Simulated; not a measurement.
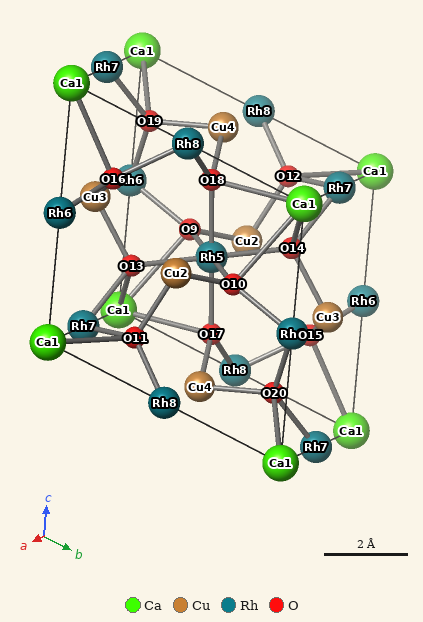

Figure 1. The structure (ball-and-stick view of the cell of the calculation, seen slightly off an axis; atoms are numbered from 1 in the order of the input).

**Field-gradient calculation of CaCu3Rh4O12 (part 1 of 2)**

- system: CaCu3Rh4O12 (20 atoms in the cell)
- method: DFT, r2SCAN, plane-wave PAW, default files, scalar-relativistic, no spin polarisation

It belongs to a series of runs on one base structure; here: functional r2SCAN at the relaxed positions. Figures and captions count atoms from 1; the log counts them from 0 in places.

**Input**
```yaml
crystal:
  lattice:
    - [-3.696335, 3.696335, 3.696335]
    - [3.696335, -3.696335, 3.696335]
    - [3.696335, 3.696335, -3.696335]
  atoms:
    - { symbol: Ca, position: [0.0, 0.0, 0.0] }
    - { symbol: Cu, position: [0.0, 0.5, 0.5] }
    - { symbol: Cu, position: [0.5, 0.0, 0.5] }
    - { symbol: Cu, position: [0.5, 0.5, 0.0] }
    - { symbol: Rh, position: [0.5, 0.5, 0.5] }
    - { symbol: Rh, position: [0.0, 0.0, 0.5] }
    - { symbol: Rh, position: [0.5, 0.0, 0.0] }
    - { symbol: Rh, position: [0.0, 0.5, 0.0] }
    - { symbol: O, position: [0.1669774354, 0.3080921004, 0.4750695358] }
    - { symbol: O, position: [0.8330225646, 0.6919078996, 0.5249304642] }
    - { symbol: O, position: [0.8330225646, 0.3080921004, 0.1411146651] }
    - { symbol: O, position: [0.1669774354, 0.6919078996, 0.8588853349] }
    - { symbol: O, position: [0.4750695358, 0.1669774354, 0.3080921004] }
    - { symbol: O, position: [0.5249304642, 0.8330225646, 0.6919078996] }
    - { symbol: O, position: [0.1411146651, 0.8330225646, 0.3080921004] }
    - { symbol: O, position: [0.8588853349, 0.1669774354, 0.6919078996] }
    - { symbol: O, position: [0.3080921004, 0.4750695358, 0.1669774354] }
    - { symbol: O, position: [0.6919078996, 0.5249304642, 0.8330225646] }
    - { symbol: O, position: [0.3080921004, 0.1411146651, 0.8330225646] }
    - { symbol: O, position: [0.6919078996, 0.8588853349, 0.1669774354] }
kpoints:
  mp_grid: { grid: [7, 7, 7] }
scf:
  occupations: { method: fermi_dirac, width: 0.05 }
hamiltonian:
  xc: r2scan
  pseudopotentials: { kind: paw }
output:
  forces: true
  stress: true
  populations: true
  efg:
    quadrupole_moments_barn: { Ca: -0.0408, Cu: -0.22, O: -0.02558 }
    contact_densities: true
```

Hardware: 2 threads of Arm Neoverse N1, 54 GiB of memory available, shared host.

Command:
```bash
dft run input.yaml --threads 2 --pin off --max-ram 5120MiB --backend cpu --events-out ev --progress --plain --runs-dir out
```

**What the program printed**
```
Rh: output.efg is read without spin–orbit coupling, which moves field gradients at and beside such atoms by some per cent and up to a factor of two; PAW files take it under magnetization.noncollinear and magnetization.spin_orbit
Engine: dft, aarch64-unknown-linux-gnu
Pseudopotentials: kind: paw
Pseudopotential: Ca, paw, valence charge 10, recommended cutoff 500 eV (meta_gga), Ca.paw
Pseudopotential: Cu, paw, valence charge 19, recommended cutoff 500 eV (meta_gga), Cu.paw
Pseudopotential: Rh, paw, valence charge 17, recommended cutoff 500 eV (meta_gga), Rh.paw
Pseudopotential: O, paw, valence charge 6, recommended cutoff 500 eV (meta_gga), O.paw
Functional definition: r2SCAN
  parameter k0 = 0.174
  parameter k1 = 0.065
  parameter a1 = 4.9479
  exchange = r2scan_x(k0 = k0, k1 = k1, a1 = a1)
  correlation = r2scan_c
Crystal: 20 atoms, lattice volume = 202.011 Å³
Basis set: ecut = 500 eV, 5089 PW (Γ), exchange–correlation on 192×192×192 points (64 copies of the dense FFT grid, shifted against one another)
Bands: 125, of which v1, the nominal top of the filled ones, is band 104 counted from 1 (103 counted from 0)
Symmetry: 24 space group operations
Space group: Im-3 (ITA 204), of the structure as read, at distance tolerance 5.9e-5 Å
k-points: 24 of 343
Non-local potential: Ca, projectors of the file, l = 0: 3, l = 1: 2, l = 2: 2
Non-local potential: Cu, projectors of the file, l = 0: 3, l = 1: 2, l = 2: 3, l = 3: 1
Non-local potential: Rh, projectors of the file, l = 0: 3, l = 1: 2, l = 2: 2, l = 3: 1
Non-local potential: O, projectors of the file, l = 0: 2, l = 1: 2, l = 2: 1
PAW form: soft (Blöchl's): semilocal exchange-correlation on the pseudo side does not see the compensation charge
PAW frozen core: Ca, regenerated for the run's functional (the file was generated under x = pbe(κ = 0.804, μ = 0.2195149727645171), c = pbe(β = 0.06672455060314922))
PAW frozen core: Cu, regenerated for the run's functional (the file was generated under x = pbe(κ = 0.804, μ = 0.2195149727645171), c = pbe(β = 0.06672455060314922))
PAW frozen core: Rh, regenerated for the run's functional (the file was generated under x = pbe(κ = 0.804, μ = 0.2195149727645171), c = pbe(β = 0.06672455060314922))
PAW frozen core: O, regenerated for the run's functional (the file was generated under x = pbe(κ = 0.804, μ = 0.2195149727645171), c = pbe(β = 0.06672455060314922))
PAW one-centre angular grid: Ca, 302 points (default); XC on 160 Gauss nodes
PAW one-centre angular grid: Cu, 590 points (default); XC on 160 Gauss nodes
PAW one-centre angular grid: Rh, 590 points (default); XC on 160 Gauss nodes
PAW one-centre angular grid: O, 302 points (default); XC on 160 Gauss nodes
Initial density: superposition of atomic densities (neutral atoms: chi_scale 0, normalization atom), corrected by the library's trained network
Initial wavefunctions: pseudopotential atomic-orbital guess
Functional: x = r2scan, c = r2scan; τ floored in thin density (d = 2e-4 eV/Å³)
SCF iter   1: F=—  HF=-54190.618883 eV  |F-HF|=—  |Δ(HF+E_count)|=         —  Δρ=2.50e-2  dr2=6.89e-1  dr2_τ=1.18e0  ethr=1.77e-3  ⟨swp⟩=6.0  Hψ=11100  notcnv=0  defer=71
preconditioner: auto → Kerker (q_TF=auto, 2.739 Å⁻¹)  [metal: Δε(μ)=0.009 eV  Ē_g=11.868 eV  σ=0.050 eV  W_gap=0.05  n_scr=78 (ndim 8)  ℏωp=31.9 eV  f_vac=0.005  D(μ)=11.91/eV (n_scr^D=134)]
SCF iter   2: F=—  HF=-54190.948791 eV  |F-HF|=—  |Δ(HF+E_count)|=   3.30e-1  Δρ=1.77e-2  dr2=2.58e-1  dr2_τ=1.27e-2  ethr=3.33e-4  ⟨swp⟩=2.2  Hψ=5283  notcnv=0  defer=237
SCF iter   3: F=—  HF=-54190.952980 eV  |F-HF|=—  |Δ(HF+E_count)|=   4.19e-3  Δρ=1.62e-2  dr2=4.26e-1  dr2_τ=8.69e-3  ethr=1.25e-4  ⟨swp⟩=2.0  Hψ=5524  notcnv=0  defer=237
SCF iter   4: F=—  HF=-54190.908814 eV  |F-HF|=—  |Δ(HF+E_count)|=   4.42e-2  Δρ=3.87e-3  dr2=1.39e-2  dr2_τ=1.31e-3  ethr=1.25e-4  ⟨swp⟩=2.0  Hψ=4369  notcnv=0  defer=237
SCF iter   5: F=—  HF=-54190.909551 eV  |F-HF|=—  |Δ(HF+E_count)|=   7.37e-4  Δρ=2.43e-3  dr2=6.44e-3  dr2_τ=1.77e-4  ethr=6.74e-6  ⟨swp⟩=2.6  Hψ=4744  notcnv=0  defer=237
SCF iter   6: F=—  HF=-54190.909322 eV  |F-HF|=—  |Δ(HF+E_count)|=   2.29e-4  Δρ=7.09e-4  dr2=1.06e-3  dr2_τ=4.52e-5  ethr=3.11e-6  ⟨swp⟩=2.5  Hψ=4436  notcnv=0  defer=237
SCF iter   7: F=—  HF=-54190.909287 eV  |F-HF|=—  |Δ(HF+E_count)|=   3.50e-5  Δρ=4.70e-4  dr2=4.01e-4  dr2_τ=3.82e-6  ethr=5.13e-7  ⟨swp⟩=1.0  Hψ=2763  notcnv=0  defer=237
SCF iter   8: F=—  HF=-54190.909275 eV  |F-HF|=—  |Δ(HF+E_count)|=   1.17e-5  Δρ=2.37e-4  dr2=1.19e-4  dr2_τ=1.37e-6  ethr=1.94e-7  ⟨swp⟩=1.0  Hψ=2763  notcnv=0  defer=237
SCF iter   9: F=—  HF=-54190.909262 eV  |F-HF|=—  |Δ(HF+E_count)|=   1.30e-5  Δρ=4.65e-5  dr2=4.44e-6  dr2_τ=6.94e-8  ethr=5.73e-8  ⟨swp⟩=2.0  Hψ=3053  notcnv=0  defer=237
SCF iter  10: F=—  HF=-54190.908886 eV  |F-HF|=—  |Δ(HF+E_count)|=   3.76e-4  Δρ=1.53e-5  dr2=6.14e-7  dr2_τ=2.59e-8  ethr=2.14e-9  ⟨swp⟩=2.0  Hψ=3928  notcnv=0  defer=237
SCF iter  11: F=—  HF=-54190.908886 eV  |F-HF|=—  |Δ(HF+E_count)|=   1.05e-7  Δρ=1.96e-5  dr2=6.65e-7  dr2_τ=7.91e-9  ethr=2.97e-10  ⟨swp⟩=2.0  Hψ=4023  notcnv=0  defer=237
SCF iter  12: F=-54190.908886 eV  HF=-54190.908886 eV  |F-HF|=1.04e-8  |Δ(HF+E_count)|=   6.62e-8  Δρ=2.64e-6  dr2=2.10e-8  dr2_τ=5.09e-10  ethr=4.83e-11  ⟨swp⟩=8.0  Hψ=12560  notcnv=0
SCF 1 converged in 12 iterations: F = -54190.908886 eV  dr2 = 2.10e-8
  greatest PAW one-centre occupation: 1.000 electrons in one spin orbital (limit 2), on the Cu atom at site 3 (counted from 0), in its partial waves of l = 0
```

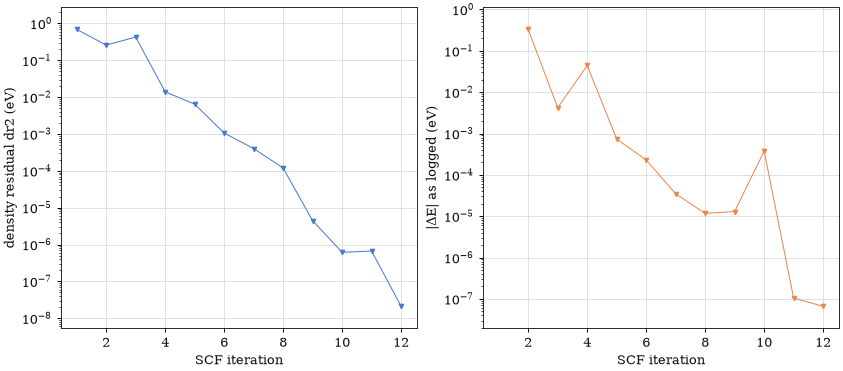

Figure 2. Convergence of the self-consistent field: density residual dr2 and size of the energy change against the SCF iteration. The residual falls almost steadily, with no more than small rises.

```
SCF converged after 12 iterations
Free energy (F): -54190.908886 eV
Harris-Foulkes:  -54190.908886 eV  (|F-HF|=1.04e-8)
Internal energy: -54190.806418 eV  (E = F + TS)
E sigma→0 (E₀):  -54190.857652 eV
Entropy (-TS):   -0.102468 eV (-5.123 meV/atom)
Fermi energy:    12.761416 eV
--- Per-component energies (eV) ---
  E_band       = -2350.853872
  E_kinetic    = 5557.852678
  E_local      = -26342.701780  (includes V_loc(G=0)·N_el)
  E_nonlocal   = 3217.251628
  E_hartree    = 10554.866090
  E_xc         = -2127.756994
  E_vxc        = -3073.509407  (∫ρ·V_xc dr)
  E_paw        = -22204.644793  (= ΣΔE_a)
  E_vpaw       = -3018.890437  (= ΣTr[D̂ρ^β])
  E_aug_tail   = 0.016383  (compensation charges beyond the density's cutoff)
  E_vtau       = 199.382276  (kinetic-family band-sum trace: ∫τ·v_τ [+ j·A + Jᵃ·Aᵃ] dr)
  E_ewald      = -22842.702512
  E_core_change = -2.987118  (= ΣΔE_core)
  E_smearing   = -0.102468  (= −TS)
  E_closure    = -0.000000  (closes the sum)
  Σ components = -54190.908886   (vs F -54190.908886, Δ=0.00e0)
--- Forces (eV/Å), atoms counted from 1 ---
  atom   1  Ca    -0.00000000     0.00000000     0.00000000
  atom   2  Cu     0.00000000    -0.00000000     0.00000000
  atom   3  Cu     0.00000000     0.00000000     0.00000000
  atom   4  Cu     0.00000000    -0.00000000     0.00000000
  atom   5  Rh     0.00000000    -0.00000000     0.00000000
  atom   6  Rh     0.00000000    -0.00000000    -0.00000000
  atom   7  Rh     0.00000000     0.00000000     0.00000000
  atom   8  Rh     0.00000000    -0.00000000    -0.00000000
  atom   9  O      0.24151170    -0.06595872     0.00000000
  atom  10  O     -0.24151170     0.06595872     0.00000000
  atom  11  O      0.24151170     0.06595872     0.00000000
  atom  12  O     -0.24151170    -0.06595872    -0.00000000
  atom  13  O      0.00000000     0.24151170    -0.06595872
  atom  14  O     -0.00000000    -0.24151170     0.06595872
  atom  15  O      0.00000000     0.24151170     0.06595872
  atom  16  O     -0.00000000    -0.24151170    -0.06595872
  atom  17  O     -0.06595872     0.00000000     0.24151170
  atom  18  O      0.06595872     0.00000000    -0.24151170
  atom  19  O      0.06595872     0.00000000     0.24151170
  atom  20  O     -0.06595872     0.00000000    -0.24151170
  max |Σ_I F_I| component: 1.94e-16 eV/Å
--- Stress (GPa, compression-positive) ---
       -0.558701      -0.000000       0.000000
       -0.000000      -0.558701       0.000000
       -0.000000       0.000000      -0.558701
  P = ⅓ Tr σ = -0.5587 GPa (-5.587 kbar)
```

Timing: the run behind this (20 atoms in its input) took 2 min (wall time) on 2 threads of Arm Neoverse N1. The machine was shared, so the time is rough. The program was a development build.
